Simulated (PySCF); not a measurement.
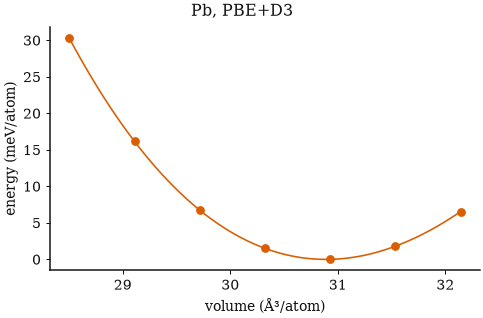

The plot gives the computed energy against volume for Pb, space group Fm-3m (No. 225).

Starting cell:
```xyz
1
Lattice="0.0000 2.4750 2.4750 2.4750 0.0000 2.4750 2.4750 2.4750 0.0000" Properties=species:S:1:pos:R:3 pbc="T T T"
Pb    0.0000    0.0000    0.0000
```

Method: periodic DFT in Gaussian orbitals, no spin polarisation; energies at scaled volumes of the given cell, shape and fractions fixed, counted from the fit's minimum, third-order Birch-Murnaghan fit (PySCF 2.14.0). Level: PBE with D3.

k mesh 9×9×9; occupations Fermi–Dirac; smearing width 0.05 eV; potentials DZVP MOLOPT SR/GTH PBE; density cutoff 58 Ha; program settings basis Pb DZVP-MOLOPT-SR-GTH-q4.

This calculation gives: equilibrium volume 30.89 Å³/atom and bulk modulus 44.8 GPa.

Now the level changes from PBE with D3 to PBE. How do these quantities change?

The equilibrium volume rises from 30.89 to 31.98 Å³/atom (+3.5 %) and the bulk modulus falls from 44.8 to 40.8 GPa (−8.9 %).

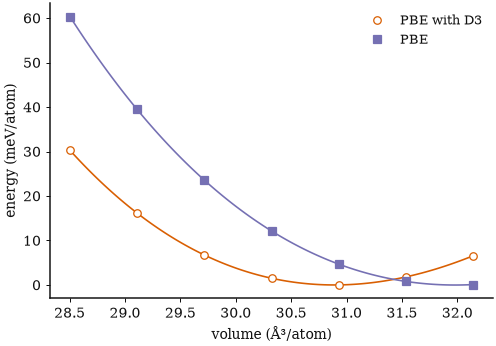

The two results together.

For both, limits of the calculation: spin-orbit coupling left out, heavy elements.

V0 and the bulk modulus come from third-order Birch–Murnaghan fits.

Run times: of two timed runs behind this, the shorter took 3.4 min of wall time and the longer 6.2 min, on 4 threads of Intel Xeon Platinum 8259CL (Skylake/Cascade Lake) or Intel Xeon Platinum 8488C (Sapphire Rapids). The hosts were shared with other jobs.
